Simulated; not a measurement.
## A series of single points on CuAu

System: CuAu (P4/mmm, 2 atoms in the cell).
Method: Kohn-Sham DFT of a periodic cell, PBEsol, all-electron LAPW, scalar-relativistic, no spin polarisation.

The 5 runs differ only in the geometry, by a strain of the cell at fixed fractional positions. Against run 3, the strain is εzz = η. The structure derives from an entry of the Crystallography Open Database.

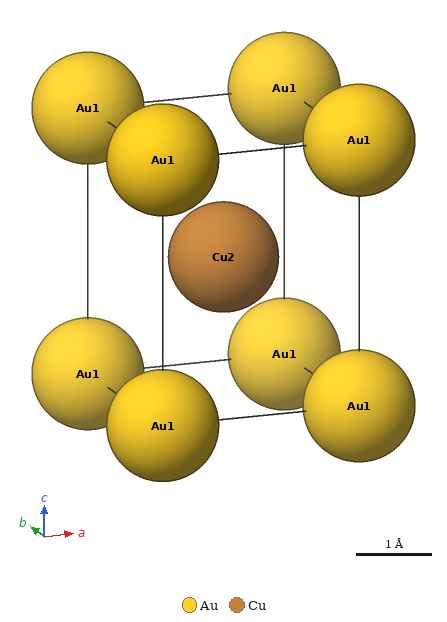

Figure 1. The structure of run 3 (spheres-only view of the cell of the calculation, seen slightly off an axis; atoms are numbered from 1 in the order of the input).

**Input of run 3**
```yaml
crystal:
  lattice:
    - [2.8107494552, 0.0, 0.0]
    - [0.0, 2.8107494552, 0.0]
    - [0.0, 0.0, 3.685]
  atoms:
    - { symbol: Au, position: [0.0, 0.0, 0.0] }
    - { symbol: Cu, position: [0.5, 0.5, 0.5] }
kpoints:
  mp_grid: { grid: [9, 9, 7] }
scf:
  occupations: { method: fermi_dirac, width: 0.05 }
hamiltonian:
  xc: pbesol
  pseudopotentials: { kind: all_electron, lapw: { basis_error: 0.001 } }
output:
  forces: true
  stress: true
  eigenvalues: true
```

Command:
```bash
dft run input.yaml --threads 1 --pin off --max-ram 3072MiB --backend cpu --events-out ev --progress --plain --runs-dir out
```

Run 2 differs from it as follows:
```diff
-    - [0.0, 0.0, 3.685]
+    - [0.0, 0.0, 3.6113]
```

**Results, with one run withheld**

| run | strain parameter η (%) | free energy per atom, from the lowest run given (meV) | pressure (GPa) |
| --- | --- | --- | --- |
| 1 | −4.0000 | 0.00 | 2.74 |
| 2 | −2.0000 | ? | ? |
| 3 | 0.0000 | 0.43 | −3.96 |
| 4 | 2.0000 | 11.15 | −6.59 |
| 5 | 4.0000 | 27.34 | −8.86 |

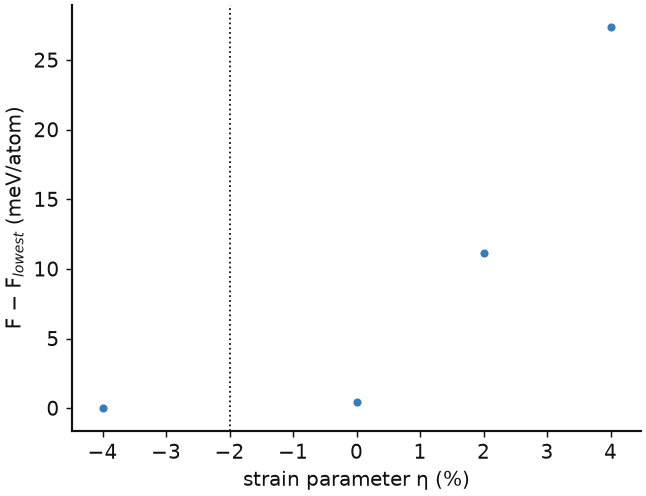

Figure 2. Free energy per atom of the runs given; the dotted line marks run 2.

Fit the runs given and predict run 2.

A quadratic polynomial in the coordinate, fitted to the 4 runs given, misses them by at most 0.33 meV per atom. With x = η − 0.5000, it reads F = 2.6037 + 4.2528 x + 0.81443 x² (meV per atom). At run 2 it gives −2.94 meV per atom, and the run itself gives −3.62. The fit has its minimum at η = −2.1109 %. So low a polynomial doesn't follow these energies more closely.

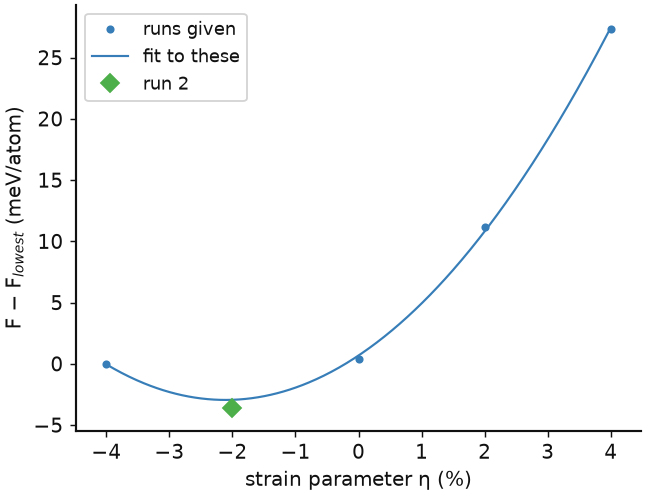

Figure 3. The fit and the withheld run.

**Output, shortened to warnings, some set-up lines, iterations and results (run 2)**
```
Basis set: ecut = 277.4158287702316 eV, 293 PW (Γ), exchange–correlation at level 2
Symmetry: 16 space group operations
k-points: 60 of 567
Initial density: superposition of atomic densities (chi_scale 0.1, normalization cell, long waves kept (reshape's long-wave potential 0.00 eV rms))
[...]
SCF iter   1: F=—  HF=-562081.781071 eV  |F-HF|=—  |Δ(HF+E_count)|=         —  Δρ=3.62e-2  dr2=2.05e-1  ethr=3.30e-4  ⟨swp⟩=2.8  Hψ=14661  notcnv=0
SCF iter   2: F=—  HF=-562082.178338 eV  |F-HF|=—  |Δ(HF+E_count)|=   3.97e-1  Δρ=2.70e-2  dr2=3.87e-1  ethr=3.30e-4  ⟨swp⟩=3.0  Hψ=7427  notcnv=0
SCF iter   3: F=—  HF=-562080.722176 eV  |F-HF|=—  |Δ(HF+E_count)|=    1.46e0  Δρ=1.03e-2  dr2=2.72e-2  ethr=3.30e-4  ⟨swp⟩=2.9  Hψ=6755  notcnv=0
SCF iter   4: F=—  HF=-562080.708121 eV  |F-HF|=—  |Δ(HF+E_count)|=   1.41e-2  Δρ=7.76e-3  dr2=1.85e-2  ethr=4.39e-5  ⟨swp⟩=2.0  Hψ=6550  notcnv=0
SCF iter   5: F=—  HF=-562080.703754 eV  |F-HF|=—  |Δ(HF+E_count)|=   4.37e-3  Δρ=3.81e-3  dr2=5.16e-3  ethr=2.99e-5  ⟨swp⟩=2.0  Hψ=6506  notcnv=0
SCF iter   6: F=—  HF=-562080.704232 eV  |F-HF|=—  |Δ(HF+E_count)|=   4.78e-4  Δρ=1.62e-3  dr2=1.43e-3  ethr=8.33e-6  ⟨swp⟩=2.0  Hψ=6536  notcnv=0
SCF iter   7: F=—  HF=-562080.703917 eV  |F-HF|=—  |Δ(HF+E_count)|=   3.16e-4  Δρ=2.92e-4  dr2=1.70e-5  ethr=2.75e-8  ⟨swp⟩=2.0  Hψ=11181  notcnv=0
SCF iter   8: F=—  HF=-562080.703876 eV  |F-HF|=—  |Δ(HF+E_count)|=   4.00e-5  Δρ=1.78e-4  dr2=8.38e-6  ethr=2.74e-8  ⟨swp⟩=2.0  Hψ=6550  notcnv=0
SCF iter   9: F=—  HF=-562080.703873 eV  |F-HF|=—  |Δ(HF+E_count)|=   3.36e-6  Δρ=1.19e-4  dr2=8.49e-6  ethr=1.35e-8  ⟨swp⟩=2.0  Hψ=6550  notcnv=0
SCF iter  10: F=—  HF=-562080.703869 eV  |F-HF|=—  |Δ(HF+E_count)|=   4.07e-6  Δρ=3.09e-5  dr2=5.69e-7  ethr=1.35e-8  ⟨swp⟩=2.0  Hψ=6550  notcnv=0
SCF iter  11: F=—  HF=-562080.703869 eV  |F-HF|=—  |Δ(HF+E_count)|=   1.02e-7  Δρ=9.40e-6  dr2=2.98e-8  ethr=9.18e-10  ⟨swp⟩=2.0  Hψ=6550  notcnv=0
SCF iter  12: F=-562080.703869 eV  HF=-562080.703869 eV  |F-HF|=1.07e-8  |Δ(HF+E_count)|=   2.42e-8  Δρ=3.21e-6  dr2=4.95e-9  ethr=4.80e-11  ⟨swp⟩=2.0  Hψ=6550  notcnv=0
SCF 1 converged in 12 iterations: F = -562080.703869 eV  dr2 = 4.95e-9
SCF converged after 12 iterations
Free energy (F): -562080.703869 eV
Harris-Foulkes:  -562080.703869 eV  (|F-HF|=1.07e-8)
Internal energy: -562080.700305 eV  (E = F + TS)
E sigma→0 (E₀):  -562080.702087 eV
Entropy (-TS):   -0.003564 eV (-1.782 meV/atom)
Fermi energy:    21.979501 eV
--- Per-component energies (eV) ---
  E_band       = -4254.841304
  E_kinetic    = 635068.988896
  E_xc         = -11575.248465
  E_electrostatic = -1185574.440736  (all electrons and nuclei)
  E_smearing   = -0.003564  (= −TS)
  E_closure    = 0.000000  (closes the sum)
  E_atoms      = -562072.315016  (free atoms, spherical and without spin; not in F)
  Σ components = -562080.703869   (vs F -562080.703869, Δ=0.00e0)
  Basis errors (estimates in eV, not in F): energy 2.4e-4 per atom: plane waves 2.1e-4 (1.1e-4 summed), levels above the bands 5.6e-155, relativity 1.4e-8, radial functions 2.8e-5, core shells 6.7e-8; eigenvalues (radial functions only) 1.6e-6; not estimated: angular momenta, meshes, grids; target …
--- Forces (eV/Å), atoms counted from 1 ---
  atom   1  Au     0.00000000     0.00000000     0.00000000
  atom   2  Cu     0.00000000     0.00000000     0.00000000
  max |Σ_I F_I| component: 0.00e0 eV/Å
--- Stress (GPa, compression-positive) ---
       -1.193726       0.000000       0.000000
        0.000000      -1.193726       0.000000
        0.000000       0.000000      -0.174666
  P = ⅓ Tr σ = -0.8540 GPa (-8.540 kbar)
```

Notes: Spin–orbit coupling is left out, which matters for Au.

Cost: 5 timed runs behind this (PBEsol single point; inputs of 2 atoms) needed 27 to 30 s of wall time each (median 29 s), on one thread of Arm Neoverse V1. The hosts were shared, and the program was a development build.
